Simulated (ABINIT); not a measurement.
# Band structures of GaP and InP

GaP and InP in one structure type (F4̄3m), both calculated in ABINIT with the PBE functional. They differ in one element alone, Ga and In, which stand in one column of the periodic table. Each panel has its zero at its own valence-band top.

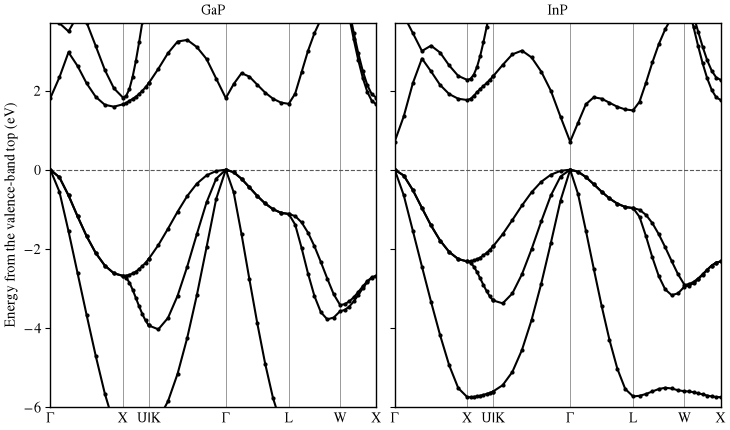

| compound | a (Å) | gap on the path (eV) | kind | valence top | conduction bottom |
| --- | --- | --- | --- | --- | --- |
| GaP | 5.45 | 1.59 | indirect | Γ | between X and Γ (about 12 % of the way from X) |
| InP | 5.86 | 0.71 | direct | Γ | Γ |

From GaP to InP the gap falls, from 1.59 to 0.71 eV. GaP is indirect and InP is direct. Spin–orbit coupling is left out, which matters most for the heaviest of them.

Measured cost of this study's runs, whether or not they are used above (ABINIT, PBE, 2 atoms), on shared hosts:

| run | formula | k-mesh | cutoff | hardware | wall time |
| --- | --- | --- | --- | --- | --- |
| SCF | GaP | 6×6×6 | 45 Ha | 4 MPI ranks of Arm Neoverse V2 | 13 s |
| bands | GaP | – | 45 Ha | 4 MPI ranks of Arm Neoverse V2 | 18 s |
| SCF | InP | 6×6×6 | 33 Ha | 4 MPI ranks of Arm Neoverse V1 | 14 s |
| bands | InP | – | 33 Ha | 4 MPI ranks of Arm Neoverse V1 | 17 s |

Each time is that of one step. Some steps read the files of earlier runs, which need not all be listed here.
